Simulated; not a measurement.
**C₃H₃F₃: single-point calculation**

C₃H₃F₃, computed with RKS r2SCAN0-D4/def2-TZVPP.

The geometry comes from this level: PBE0-D4/def2-TZVP.

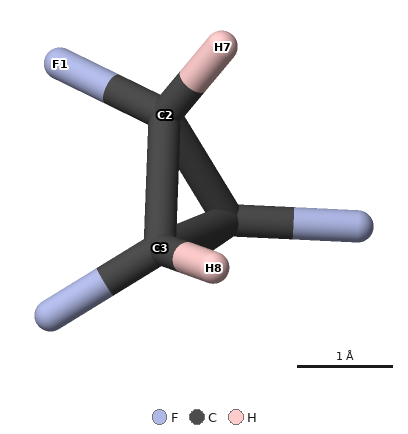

The input geometry (stick view, seen at a tilt; atoms are numbered from 1 in the order of the input). Bond lengths as drawn: C–C 1.49 to 1.51 Å, C–F 1.35 to 1.36 Å and C–H 1.09 Å.

### The input
```yaml
crystal:
  periodic: [false, false, false]
  atoms:
    - {symbol: F, position_ang: [1.938561, -0.277213, 0.082513]}
    - {symbol: C, position_ang: [0.760494, 0.185692, -0.391150]}
    - {symbol: C, position_ang: [-0.472999, -0.669821, -0.278466]}
    - {symbol: F, position_ang: [-0.387651, -1.890607, 0.295016]}
    - {symbol: C, position_ang: [-0.297697, 0.517516, 0.599766]}
    - {symbol: F, position_ang: [-1.074985, 1.615050, 0.423892]}
    - {symbol: H, position_ang: [0.860744, 0.790746, -1.286440]}
    - {symbol: H, position_ang: [-1.180705, -0.625139, -1.099956]}
    - {symbol: H, position_ang: [-0.057164, 0.307377, 1.637625]}
basis:
  gaussian: {orbitals: def2-TZVPP}
hamiltonian: {xc: {name: r2SCAN0}, dispersion: d4}
output: {orbitals: {seedname: orbitals}}
```

Hardware: 4 threads of Arm Neoverse V1, 23 GiB of memory available, shared host.

Run as:
```bash
dft run in.yaml --threads 4 --pin off --events-out ev --progress --plain --max-ram 10444MiB
```

### The program's output
```
Functional definition: r2SCAN0
  name "r2SCAN0"
  cite "Bursch, Neugebauer, Ehlert & Grimme, J. Chem. Phys. 156, 134105 (2022) doi:10.1063/5.0086040"
  cite "Furness, Kaplan, Ning, Perdew & Sun, J. Phys. Chem. Lett. 11, 8208 (2020) doi:10.1021/acs.jpclett.0c02405"
  cite "Furness, Kaplan, Ning, Perdew & Sun, J. Phys. Chem. Lett. 11, 9248 (2020) doi:10.1021/acs.jpclett.0c03077"
  parent r2scan
  parameter a = 0.25
  parameter k0 = 0.174
  parameter k1 = 0.065
  parameter a1 = 4.9479
  exchange = (1 - a)*r2scan_x(k0 = k0, k1 = k1, a1 = a1) + a*exact_x
  correlation = r2scan_c
1185 factors; their error is unknown
mean field evaluation 1: about -11304.1616 eV, gradient 3.8e1 eV
mean field evaluation 2: about -11305.0967 eV, gradient 3.1e1 eV
mean field evaluation 4: about -11306.7976 eV, gradient 4.8e-1 eV
mean field evaluation 8: about -11306.8161 eV, gradient 6.3e-2 eV
mean field evaluation 16: about -11306.8161 eV, gradient 1.0e-5 eV
mean field -11306.81613993 eV, -415.5178291071 hartree, gradient 1.0e-5 eV, S^2 0.000000; 0 other end points of the search recorded, 0 dependent functions left out
reference -11306.81614670 eV, -415.5178293560 hartree; 24, 24 occupied and 204, 204 virtual orbitals, 1185 factors
Total energy: -11306.85596384 eV, -415.5192926090 hartree
```

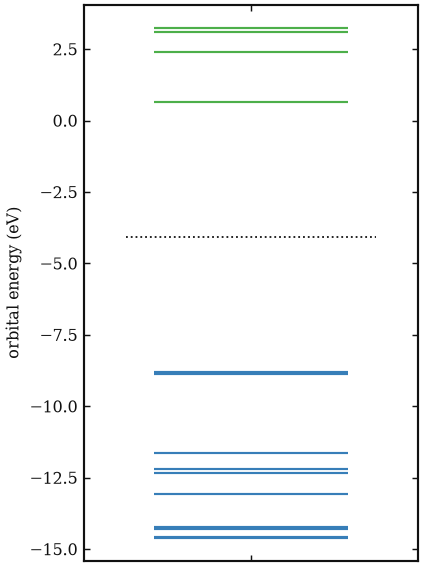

Orbital energies near the frontier; the dotted line parts filled from empty levels, and levels within 0.02 eV of each other stand side by side. Highest filled −8.81 eV, lowest empty 0.64 eV, 9.45 eV apart.

### Results in brief

| quantity | value |
| --- | --- |
| outcome | converged |
| total energy | −11306.8560 eV |
| mean-field energy | −11306.8161 eV |
| dispersion energy | −0.0398 eV |
| SCF solution under orbital rotations | stable |
| HOMO | −8.81 eV |
| LUMO | 0.64 eV |
| wall time | 3.4 s (CPU time 12 s) |
| peak memory | 0.5 GiB |
